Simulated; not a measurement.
**The substitutional impurity Bi_Zn in ZnO (P6_3mc) at charge −1**

One charge state (−1) of a substitutional impurity in ZnO (P6_3mc), run in a cell of 72 host atoms with 1 Zn taken out and 1 Bi put in.

Method: plane-wave PAW DFT, r2SCAN; relaxation and single points of a defect supercell at fixed charge in a uniform background.

## 1. The structure

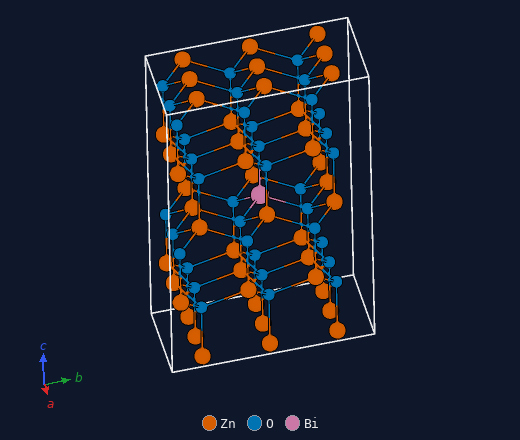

Start, viewed slightly off an axis; zinc orange, oxygen blue, bismuth pink. Some periodic images of atoms are drawn too.

The cell holds 72 atoms: 35 Zn, 36 O and 1 Bi. Its edges and angles: a = 9.705 Å, b = 9.705 Å, c = 10.424 Å, α = 90.0°, β = 90.0°, γ = 120.0°. It derives from ZnO (space group P6_3mc). Nearest the centre at fractional (0.444, 0.556, 0.500): Bi38 at 0.00 Å, O11 at 1.97 Å, O43 at 1.97 Å, O35 at 1.97 Å, O40 at 1.98 Å, Zn9 at 3.21 Å, Zn41 at 3.21 Å, Zn13 at 3.21 Å. The cell carries charge −1.

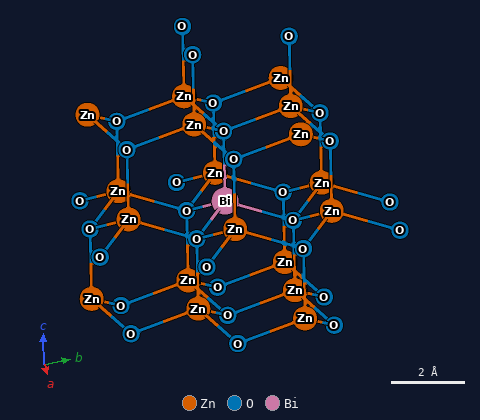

The atoms within 5 Å of the centre.

As a file:

```xyz
72
Lattice="9.7047 0.0000 0.0000 -4.8523 8.4045 0.0000 0.0000 0.0000 10.4244" Properties=species:S:1:pos:R:3 pbc="T T T"
Zn    1.6174    0.9338    2.6083
Zn    0.0000    1.8677    0.0022
O     1.6174    0.9338    4.5862
O     0.0000    1.8677    1.9801
Zn    1.6174    0.9338    7.8205
Zn    0.0000    1.8677    5.2144
O     1.6174    0.9338    9.7984
O     0.0000    1.8677    7.1923
Zn    0.0000    3.7353    2.6083
Zn   -1.6174    4.6692    0.0022
O     0.0000    3.7353    4.5862
O    -1.6174    4.6692    1.9801
Zn    0.0000    3.7353    7.8205
Zn   -1.6174    4.6692    5.2144
O     0.0000    3.7353    9.7984
O    -1.6174    4.6692    7.1923
Zn   -1.6174    6.5368    2.6083
Zn   -3.2349    7.4707    0.0022
O    -1.6174    6.5368    4.5862
O    -3.2349    7.4707    1.9801
Zn   -1.6174    6.5368    7.8205
Zn   -3.2349    7.4707    5.2144
O    -1.6174    6.5368    9.7984
O    -3.2349    7.4707    7.1923
Zn    4.8523    0.9338    2.6083
Zn    3.2349    1.8677    0.0022
O     4.8523    0.9338    4.5862
O     3.2349    1.8677    1.9801
Zn    4.8523    0.9338    7.8205
Zn    3.2349    1.8677    5.2144
O     4.8523    0.9338    9.7984
O     3.2349    1.8677    7.1923
Zn    3.2349    3.7353    2.6083
Zn    1.6174    4.6692    0.0022
O     3.2349    3.7353    4.5862
O     1.6174    4.6692    1.9801
Zn    3.2349    3.7353    7.8205
Bi    1.6174    4.6692    5.2144
O     3.2349    3.7353    9.7984
O     1.6174    4.6692    7.1923
Zn    1.6174    6.5368    2.6083
Zn    0.0000    7.4707    0.0022
O     1.6174    6.5368    4.5862
O     0.0000    7.4707    1.9801
Zn    1.6174    6.5368    7.8205
Zn    0.0000    7.4707    5.2144
O     1.6174    6.5368    9.7984
O     0.0000    7.4707    7.1923
Zn    8.0872    0.9338    2.6083
Zn    6.4698    1.8677    0.0022
O     8.0872    0.9338    4.5862
O     6.4698    1.8677    1.9801
Zn    8.0872    0.9338    7.8205
Zn    6.4698    1.8677    5.2144
O     8.0872    0.9338    9.7984
O     6.4698    1.8677    7.1923
Zn    6.4698    3.7353    2.6083
Zn    4.8523    4.6692    0.0022
O     6.4698    3.7353    4.5862
O     4.8523    4.6692    1.9801
Zn    6.4698    3.7353    7.8205
Zn    4.8523    4.6692    5.2144
O     6.4698    3.7353    9.7984
O     4.8523    4.6692    7.1923
Zn    4.8523    6.5368    2.6083
Zn    3.2349    7.4707    0.0022
O     4.8523    6.5368    4.5862
O     3.2349    7.4707    1.9801
Zn    4.8523    6.5368    7.8205
Zn    3.2349    7.4707    5.2144
O     4.8523    6.5368    9.7984
O     3.2349    7.4707    7.1923
```

Screening for the image-charge correction: ε∞ = (5.30, 5.30, 5.34), ε0 = (10.07, 10.07, 10.93), from a response run on this crystal (DFPT, PBEsol) at that run's own cell.

The cell's shortest repeat is 9.7 Å.

Spin is on, and the cell's moment is fixed at 2 μB.

## 2. Relaxation, r2SCAN

Each atom starts 0.05 Å or so off its site in a random direction: a symmetric start keeps its symmetry, and would miss off-centre moves and Jahn–Teller distortions. Forces are taken at one point at (¼, ¼, ¼). The cell holds 1 electron more than the neutral one, with a uniform background that keeps it neutral on the whole. The moment is locked at 2 μB to get this spin state; other moments, where tried, are runs of their own.

The input, qm1_M2.relax/input.yaml:

```yaml
crystal:
  lattice:
    - [3.23489549, 0.0, 0.0]
    - [-1.61744775, 2.80150168, 0.0]
    - [0.0, 0.0, 5.2122085]
  atoms:
    - { symbol: Zn, position: [0.66666667, 0.33333333, 0.50041752] }
    - { symbol: Zn, position: [0.33333333, 0.66666667, 0.00041752] }
    - { symbol: O, position: [0.66666667, 0.33333333, 0.87989248] }
    - { symbol: O, position: [0.33333333, 0.66666667, 0.37989248] }
  supercell: [3, 3, 2]
  defects: [{ substitution: { at: 37, symbol: Bi } }]
total_charge: -1
basis:
  ecutwfc: 500
  xc_grid: 2
hamiltonian:
  xc: r2scan
  pseudopotentials: { kind: paw, paw: { folder: soft_1 } }
kpoints:
  mp_grid: { grid: [1, 1, 1], shift: [0.25, 0.25, 0.25] }
magnetization:
  spin_polarized: true
  initial_magnetization: 2
  spin_locking: { lock_magnetization: hard }
scf:
  occupations: { method: fixed }
  max_iter: 60
output:
  forces: true
  charged_corrections: { epsilon: [5.3, 5.3, 5.34], static_epsilon: [10.07, 10.07, 10.93] }
relax:
  f_tol: 0.02
  max_steps: 80
  random_displacement: { amplitude: 0.05, seed: 561 }
checkpoint:
  write: "../qm1_M2.relax.run"
  compress: false
  write_wavefunctions: true
  write_every: 100000
```

The run is started by

```
> dft run input.yaml --threads 4 --pin off --max-ram 15073MiB --backend cpu --events-out ev --progress --plain --runs-dir out
```

Numbers of over 12 decimals in the logs are rounded to 6 here.

The program printed:

```text
[... repeated set-up lines and file paths are left out, and long positions are rounded to six places ...]
Warning: This run holds its total moment fixed (magnetization.spin_locking.lock_magnetization: hard) and mixes its density by anderson or broyden (scf.mixing.algorithm, typed or taken by auto). [...]
Engine: dft, aarch64-unknown-linux-gnu
Pseudopotentials: kind: paw
Pseudopotential: Zn, paw, valence charge 12, recommended cutoff 500 eV (meta_gga), soft_1/Zn.paw
Pseudopotential: O, paw, valence charge 6, recommended cutoff 500 eV (meta_gga), soft_1/O.paw
Pseudopotential: Bi, paw, valence charge 15, recommended cutoff 500 eV (meta_gga), soft_1/Bi.paw
Functional definition: r2SCAN
  parameter k0 = 0.174
  parameter k1 = 0.065
  parameter a1 = 4.9479
  exchange = r2scan_x(k0 = k0, k1 = k1, a1 = a1)
  correlation = r2scan_c
Crystal: 72 atoms, lattice volume = 850.248 Å³
Basis set: ecut = 500 eV, 21561 PW (Γ), exchange–correlation on 144×144×160 points (8 copies of the dense FFT grid, shifted against one another)
Bands: 399, of which v1, the nominal top of the filled ones, is band 326 counted from 1 (325 counted from 0)
Symmetry: 1 space group operations
k-points: 1
Non-local potential: Zn, projectors of the file, l = 0: 2, l = 1: 2, l = 2: 3, l = 3: 1
Non-local potential: O, projectors of the file, l = 0: 2, l = 1: 2, l = 2: 1
Non-local potential: Bi, projectors of the file, l = 0: 2, l = 1: 2, l = 2: 2, l = 3: 1
PAW form: soft (Blöchl's): semilocal exchange-correlation on the pseudo side does not see the compensation charge
PAW frozen core: Zn, regenerated for the run's functional (the file was generated under x = pbe(κ = 0.804, μ = 0.219515), c = pbe(β = 0.066725))
PAW frozen core: O, regenerated for the run's functional (the file was generated under x = pbe(κ = 0.804, μ = 0.219515), c = pbe(β = 0.066725))
PAW frozen core: Bi, regenerated for the run's functional (the file was generated under x = pbe(κ = 0.804, μ = 0.219515), c = pbe(β = 0.066725))
PAW one-centre angular grid: Zn, 590 points (default); XC on 160 Gauss nodes
PAW one-centre angular grid: O, 302 points (default); XC on 160 Gauss nodes
PAW one-centre angular grid: Bi, 590 points (default); XC on 160 Gauss nodes
Initial density: superposition of atomic densities (chi_scale 0.1, normalization cell, long waves kept (reshape's long-wave potential 0.08 eV rms))
Starting moments: Σ|m| = 2 μB on 72 of 72 sites
Initial wavefunctions: pseudopotential atomic-orbital guess
Functional: x = r2scan, c = r2scan; τ floored in thin density (d = 2e-4 eV/Å³)
SCF iter   1: F=—  HF=-149302.061118 eV  |F-HF|=—  |Δ(HF+E_count)|=         —  Δρ=5.99e-2 (↑5.50e-2 ↓5.99e-2)  dr2=6.15e1  dr2_τ=4.33e-1  dr2_m=5.67e-2  M=2.000 μB ∫|m|=2.002 μB  β_m=1.20  ethr=3.10e-3  ⟨swp⟩=5.0  Hψ=2906  notcnv=0  defer=140
preconditioner: auto → Resta (q_TF=auto, 2.610 Å⁻¹)  ε∞=5.6  [insulator: Δε(μ)=0.192 eV  Ē_g=15.120 eV  n_scr=242 (ndim 8)  ℏωp=32.5 eV  f_vac=0.000  ε∞_Penn≈5.6]
spin=Collinear: Resta preconditioning applied to the charge; magnetization (m = ρ↑ − ρ↓) channel mixes plain (no charge-response kernel on spin).
SCF iter   2: F=—  HF=-149289.689591 eV  |F-HF|=—  |Δ(HF+E_count)|=    1.24e1  Δρ=3.08e-2 (↑3.08e-2 ↓3.03e-2)  dr2=2.01e1  dr2_τ=8.21e-2  dr2_m=1.21e-3  M=2.000 μB ∫|m|=2.041 μB  β_m=1.20  ethr=3.10e-3  ⟨swp⟩=2.0  Hψ=1448  notcnv=0  defer=138  κ⁻¹=1.0e0(r=1)
SCF iter   3: F=—  HF=-149287.624245 eV  |F-HF|=—  |Δ(HF+E_count)|=    2.07e0  Δρ=8.60e-3 (↑8.44e-3 ↓8.60e-3)  dr2=2.47e0  dr2_τ=1.53e-2  dr2_m=3.05e-3  M=2.000 μB ∫|m|=2.072 μB  β_m=1.20  ethr=3.09e-3  ⟨swp⟩=2.5  Hψ=1201  notcnv=0  defer=142  κ⁻¹=2.0e-2(r=2)
SCF iter   4: F=—  HF=-149287.212212 eV  |F-HF|=—  |Δ(HF+E_count)|=   4.12e-1  Δρ=4.38e-3 (↑4.08e-3 ↓4.38e-3)  dr2=4.41e-1  dr2_τ=5.44e-3  dr2_m=3.17e-3  M=2.000 μB ∫|m|=2.084 μB  β_m=1.20  ethr=3.78e-4  ⟨swp⟩=2.0  Hψ=1439  notcnv=0  defer=141  κ⁻¹=9.3e-3(r=3)
SCF iter   5: F=—  HF=-149287.501833 eV  |F-HF|=—  |Δ(HF+E_count)|=   2.90e-1  Δρ=3.44e-3 (↑3.44e-3 ↓3.26e-3)  dr2=1.65e-1  dr2_τ=1.35e-3  dr2_m=1.96e-4  M=2.000 μB ∫|m|=2.089 μB  β_m=1.20  ethr=6.77e-5  ⟨swp⟩=3.0  Hψ=1310  notcnv=0  defer=142  κ⁻¹=8.5e-4(r=4)
SCF iter   6: F=—  HF=-149287.587692 eV  |F-HF|=—  |Δ(HF+E_count)|=   8.59e-2  Δρ=1.19e-3 (↑8.15e-4 ↓1.19e-3)  dr2=2.24e-2  dr2_τ=1.86e-4  dr2_m=5.18e-4  M=2.000 μB ∫|m|=2.089 μB  β_m=1.20  ethr=2.53e-5  ⟨swp⟩=4.0  Hψ=1310  notcnv=0  defer=142  κ⁻¹=3.5e-4(r=5)
SCF iter   7: F=—  HF=-149287.574092 eV  |F-HF|=—  |Δ(HF+E_count)|=   1.36e-2  Δρ=5.01e-4 (↑5.01e-4 ↓4.84e-4)  dr2=5.06e-3  dr2_τ=4.53e-5  dr2_m=8.93e-6  M=2.000 μB ∫|m|=2.088 μB  β_m=1.20  ethr=3.44e-6  ⟨swp⟩=2.0  Hψ=771  notcnv=0  defer=142  κ⁻¹=3.8e-5(r=6)
SCF iter   8: F=—  HF=-149287.575250 eV  |F-HF|=—  |Δ(HF+E_count)|=   1.16e-3  Δρ=3.05e-4 (↑3.05e-4 ↓2.97e-4)  dr2=9.14e-4  dr2_τ=1.11e-5  dr2_m=2.04e-6  M=2.000 μB ∫|m|=2.088 μB  β_m=1.20  ethr=7.76e-7  ⟨swp⟩=2.0  Hψ=1303  notcnv=0  defer=142  κ⁻¹=8.2e-6(r=7)
SCF iter   9: F=—  HF=-149287.581056 eV  |F-HF|=—  |Δ(HF+E_count)|=   5.81e-3  Δρ=2.82e-4 (↑2.82e-4 ↓2.80e-4)  dr2=1.11e-3  dr2_τ=3.74e-6  dr2_m=4.65e-7  M=2.000 μB ∫|m|=2.087 μB  β_m=1.20  ethr=1.40e-7  ⟨swp⟩=2.0  Hψ=1409  notcnv=0  defer=142  κ⁻¹=2.4e-6(r=8)
SCF iter  10: F=—  HF=-149287.581506 eV  |F-HF|=—  |Δ(HF+E_count)|=   4.50e-4  Δρ=1.16e-4 (↑1.16e-4 ↓1.16e-4)  dr2=2.72e-4  dr2_τ=8.94e-7  dr2_m=7.97e-8  M=2.000 μB ∫|m|=2.088 μB  β_m=1.20  ethr=1.40e-7  ⟨swp⟩=3.0  Hψ=1327  notcnv=0  defer=142  κ⁻¹=4.2e-7(r=8)
SCF iter  11: F=—  HF=-149287.581309 eV  |F-HF|=—  |Δ(HF+E_count)|=   1.97e-4  Δρ=5.73e-5 (↑5.73e-5 ↓5.27e-5)  dr2=7.31e-5  dr2_τ=3.45e-7  dr2_m=1.66e-7  M=2.000 μB ∫|m|=2.088 μB  β_m=1.20  ethr=4.18e-8  ⟨swp⟩=2.0  Hψ=1198  notcnv=0  defer=142  κ⁻¹=2.5e-6(r=8)
SCF iter  12: F=—  HF=-149287.581245 eV  |F-HF|=—  |Δ(HF+E_count)|=   6.32e-5  Δρ=1.59e-5 (↑1.59e-5 ↓1.46e-5)  dr2=3.44e-6  dr2_τ=4.56e-8  dr2_m=7.91e-8  M=2.000 μB ∫|m|=2.087 μB  β_m=1.20  ethr=1.53e-9  ⟨swp⟩=3.0  Hψ=2690  notcnv=0  κ⁻¹=4.0e-6(r=8)
SCF iter  13: F=-149287.581248 eV  HF=-149287.581247 eV  |F-HF|=7.49e-7  |Δ(HF+E_count)|=   1.94e-6  Δρ=7.10e-6 (↑6.39e-6 ↓7.10e-6)  dr2=7.54e-7  dr2_τ=1.26e-8  dr2_m=1.42e-8  M=2.000 μB ∫|m|=2.087 μB  ethr=5.27e-10  ⟨swp⟩=3.0  Hψ=1744  notcnv=0
SCF 1 converged in 13 iterations: F = -149287.581248 eV  dr2 = 7.54e-7
  greatest PAW one-centre occupation: 0.989 electrons in one spin orbital (limit 2), on the Bi atom at site 37 (counted from 0), in its partial waves of l = 2
[...]
SCF iter   3: F=—  HF=-149291.991720 eV  |F-HF|=—  |Δ(HF+E_count)|=   3.06e-5  Δρ=1.34e-4 (↑1.30e-4 ↓1.34e-4)  dr2=2.57e-4  dr2_τ=2.32e-6  dr2_m=1.76e-7  M=2.000 μB ∫|m|=2.083 μB  β_m=1.20  ethr=1.00e-7  ⟨swp⟩=2.0  Hψ=1270  notcnv=0  defer=138  κ⁻¹=2.8e-2(r=2)
SCF iter   4: F=—  HF=-149291.991733 eV  |F-HF|=—  |Δ(HF+E_count)|=   1.28e-5  Δρ=2.76e-5 (↑2.76e-5 ↓2.72e-5)  dr2=1.88e-5  dr2_τ=2.22e-7  dr2_m=1.88e-7  M=2.000 μB ∫|m|=2.083 μB  β_m=1.20  ethr=3.94e-8  ⟨swp⟩=2.0  Hψ=1314  notcnv=0  defer=136  κ⁻¹=2.3e-3(r=3)
SCF iter   5: F=—  HF=-149291.992438 eV  |F-HF|=—  |Δ(HF+E_count)|=   7.04e-4  Δρ=1.21e-5 (↑1.21e-5 ↓1.15e-5)  dr2=5.24e-6  dr2_τ=3.32e-8  dr2_m=4.00e-8  M=2.000 μB ∫|m|=2.083 μB  β_m=1.20  ethr=2.89e-9  ⟨swp⟩=2.0  Hψ=1314  notcnv=0  defer=136  κ⁻¹=5.5e-4(r=4)
SCF iter   6: F=—  HF=-149291.992439 eV  |F-HF|=—  |Δ(HF+E_count)|=   1.14e-6  Δρ=7.94e-6 (↑7.64e-6 ↓7.94e-6)  dr2=2.48e-6  dr2_τ=1.31e-8  dr2_m=1.08e-8  M=2.000 μB ∫|m|=2.083 μB  β_m=1.20  ethr=8.04e-10  ⟨swp⟩=2.0  Hψ=1311  notcnv=0  defer=136  κ⁻¹=1.2e-4(r=5)
SCF iter   7: F=—  HF=-149291.992439 eV  |F-HF|=—  |Δ(HF+E_count)|=   3.90e-7  Δρ=2.67e-6 (↑2.67e-6 ↓2.45e-6)  dr2=2.43e-7  dr2_τ=1.69e-9  dr2_m=5.45e-9  M=2.000 μB ∫|m|=2.083 μB  β_m=1.20  ethr=3.81e-10  ⟨swp⟩=2.0  Hψ=1314  notcnv=0  defer=136  κ⁻¹=3.1e-5(r=6)
SCF iter   8: F=-149291.992439 eV  HF=-149291.992439 eV  |F-HF|=5.20e-8  |Δ(HF+E_count)|=   1.94e-8  Δρ=1.67e-6 (↑1.67e-6 ↓1.66e-6)  dr2=6.37e-8  dr2_τ=4.42e-10  dr2_m=1.92e-10  M=2.000 μB ∫|m|=2.083 μB  ethr=1.53e-11  ⟨swp⟩=3.5  Hψ=2396  notcnv=0
SCF 10 converged in 8 iterations: F = -149291.992439 eV  dr2 = 6.37e-8
relax step  10: F+E_penalty+E_count = -149291.99243913 eV  Δ(F+E_penalty+E_count) = -5.357e-4 eV  max|allowed force component| = 1.735e-2 eV/Å  Δτ_max = 0.0079 Å  (8 SCF iters, accepted)
NSCF: frozen V_eff on 1 k-points
the band table was solved once a step of the walk had ended and its energy, with any forces and stress, was formed, with the checks that follow a solve (3107 applications of the Hamiltonian). They found nothing against the state; [...]
iter 1 solved again at ethr=9.78e-12 eV; its pass at ethr=3.10e-3 eV (dr2=6.37e-8 eV) is discarded
SCF iter   1: F=—  HF=-149291.992439 eV  |F-HF|=—  |Δ(HF+E_count)|=         —  Δρ=1.67e-6 (↑1.67e-6 ↓1.66e-6)  dr2=6.37e-8  dr2_τ=4.42e-10  dr2_m=1.92e-10  M=2.000 μB ∫|m|=2.083 μB  β_m=1.20  ethr=9.78e-12  ⟨swp⟩=1.0  Hψ=2214  notcnv=0
SCF iter   2: F=-149291.992439 eV  HF=-149291.992439 eV  |F-HF|=2.96e-8  |Δ(HF+E_count)|=   3.36e-8  Δρ=1.21e-6 (↑1.20e-6 ↓1.21e-6)  dr2=3.50e-8  dr2_τ=2.27e-10  dr2_m=1.07e-11  M=2.000 μB ∫|m|=2.083 μB  ethr=9.77e-12  ⟨swp⟩=3.0  Hψ=2110  notcnv=0
SCF 11 converged in 2 iterations: F = -149291.992439 eV  dr2 = 3.50e-8
NSCF: frozen V_eff on 1 k-points
the band table was solved once a step of the walk had ended and its energy, with any forces and stress, was formed, with the checks that follow a solve (2256 applications of the Hamiltonian). They found nothing against the state; [...]
SCF converged after 2 iterations
Stability not checked: this state was not tested for a lower state beside it, because the mixer in use, unlike msr1, does not test its closes by its own steps (another_mixer; see scf.mixing.algorithm and scf.lower_state_search)
Magnetization: 2.0000 μB (327.0000 up, 325.0000 down)
Absolute magnetization: 2.1095 μB (∫|ρ↑−ρ↓|, with the PAW one-centre terms)
Spin contamination: 0.0049 ħ² per cell (⟨S²⟩ above its minimum at these occupations)
Per-site moments (μB) at R_I (Å): [(0.0017145, 0.807835), (0.00154217, 0.806086), (0.013568, 0.809793), [... 69 left out ...]
Free energy (F): -149291.992439 eV
Harris-Foulkes:  -149291.992439 eV  (|F-HF|=2.96e-8)
Internal energy: -149291.992439 eV  (E = F + TS)
E sigma→0 (E₀):  -149291.992439 eV
Fermi energy:    9.734853 (↑ 9.734853, ↓ 7.284059) eV
--- Per-component energies (eV) ---
  E_band       = 888.980339
  E_kinetic    = 11479.853262
  E_local      = -79041.342824  (includes V_loc(G=0)·N_el)
  E_nonlocal   = 31396.960635
  E_hartree    = 29826.893709
  E_xc         = -5133.928609
  E_vxc        = -5601.500242  (∫ρ·V_xc dr)
  E_paw        = -83776.241938  (= ΣΔE_a)
  E_vpaw       = -17329.665601  (= ΣTr[D̂ρ^β])
  E_aug_tail   = 0.011629  (compensation charges beyond the density's cutoff)
  E_vtau       = 330.876526  (kinetic-family band-sum trace: ∫τ·v_τ [+ j·A + Jᵃ·Aᵃ] dr)
  E_ewald      = -54037.532194
  E_core_change = -6.666109  (= ΣΔE_core)
  E_smearing   = -0.000000  (= −TS)
  E_closure    = 0.000000  (closes the sum)
  E_deformation_potential = -14.457635  (in the stress; not in F)
  Σ components = -149291.992439   (vs F -149291.992439, Δ=0.00e0)
--- Forces (eV/Å), atoms counted from 1 ---
  atom   1  Zn    -0.00126180    -0.00134211     0.00264109
  atom   2  Zn    -0.00187891    -0.00008977     0.00074011
  [... 6 atoms left out ...]
  atom   9  Zn     0.00015743    -0.00212798     0.00071355
  [... 1 atom left out ...]
  atom  11  O      0.01108972    -0.00276662     0.00541355
  [... 1 atom left out ...]
  atom  13  Zn    -0.00573900    -0.00031069     0.00451608
  [... 19 atoms left out ...]
  atom  33  Zn     0.00518451    -0.00348621     0.00261681
  [... 1 atom left out ...]
  atom  35  O     -0.00338859     0.00123873    -0.00396163
  [... 2 atoms left out ...]
  atom  38  Bi    -0.00515820     0.01507159    -0.00865206
  [... 1 atom left out ...]
  atom  40  O      0.00934332    -0.00741617    -0.00867187
  atom  41  Zn     0.00098581    -0.00179429    -0.00345253
  [... 1 atom left out ...]
  atom  43  O      0.00541259    -0.01735937     0.00640889
  [... 1 atom left out ...]
  atom  45  Zn    -0.00290215     0.00286333     0.00229187
  [... 27 atoms left out ...]
  max |Σ_I F_I| component: 1.74e-2 eV/Å
--- Charged-cell corrections in eV (Makov–Payne, q = -1.000 e, ε = [10.070, 10.070, 10.930]) ---
  F (periodic)     = -149291.992439  (uncorrected; the corrections below are reported, never added to it)
  E_corr1          = +0.209311  (monopole, q²α_M/2ε̄L, of the cell on which ε is isotropic)
  F Makov-Payne    = -149291.783128  (F + E_corr1; no measured alignment; for a localised charge, not one spread in a band: unchecked)
  no potential alignment in this run, which stands beside a crystal: run the host's input off dft write-host-input, and read the two finished runs by dft place-levels (neither reads a slab, a wire or a sheet, whose cell leaves a vacuum)
--- Band table (eV) ---
  k-point 0 ↑: bands = ["-15.2028", "-15.1596", "-15.0424", "-15.0348", [... 391 left out ...] "17.9908", "18.0557", "18.0664", "18.1902"]
  k-point 0 ↓: bands = ["-15.1691", "-15.1244", "-14.9556", "-14.9260", [... 391 left out ...] "18.0558", "18.0925", "18.1100", "18.2442"]
--- Relaxed structure (10 steps of the walk, 9 accepted, 0 SCFs on fresh bases) ---
  F+E_penalty+E_count = -149291.99243913 eV   max|allowed force component| = 1.735e-2 eV/Å
  atoms:
    - { symbol: Zn, position: [0.222018, 0.109395, 0.250988] }
    - { symbol: Zn, position: [0.107329, 0.215639, 0.000412] }
    [... 6 atoms left out ...]
    - { symbol: Zn, position: [0.221158, 0.442714, 0.235060] }
    [... 1 atom left out ...]
    - { symbol: O, position: [0.202642, 0.431097, 0.422615] }
    [... 1 atom left out ...]
    - { symbol: Zn, position: [0.208203, 0.439343, 0.764650] }
    [... 19 atoms left out ...]
    - { symbol: Zn, position: [0.556156, 0.443209, 0.236529] }
    [... 1 atom left out ...]
    - { symbol: O, position: [0.566080, 0.432116, 0.421077] }
    [... 2 atoms left out ...]
    - { symbol: Bi, position: [0.438964, 0.567598, 0.529178] }
    [... 1 atom left out ...]
    - { symbol: O, position: [0.442603, 0.555812, 0.755300] }
    - { symbol: Zn, position: [0.557567, 0.779323, 0.233445] }
    [... 1 atom left out ...]
    - { symbol: O, position: [0.570807, 0.800405, 0.420901] }
    [... 1 atom left out ...]
    - { symbol: Zn, position: [0.560570, 0.791068, 0.764801] }
    [... 27 atoms left out ...]
```

Elapsed: 15 min, on 4 threads of Arm Neoverse V1, shared host; peak memory 5.1 GiB; 59 min of CPU time.

(Continued in part 2 of 2.)

[Logs are printed without paths, hosts, clocks, repeated set-up lines and the standing remarks that a program may print on its own settings, such as how far it seeks lower states.]

[Hosts, paths, dates, database ids (printed as entryN), source tags and the programs' standing remarks are cut or masked in the printed files.]

[A defect's name tells the site on which it was built; relaxed atoms can leave that site.]

[For some hosts the program warned that the k-mesh of the response run may be too coarse for force constants and the static dielectric constant; such warnings are not shown here.]
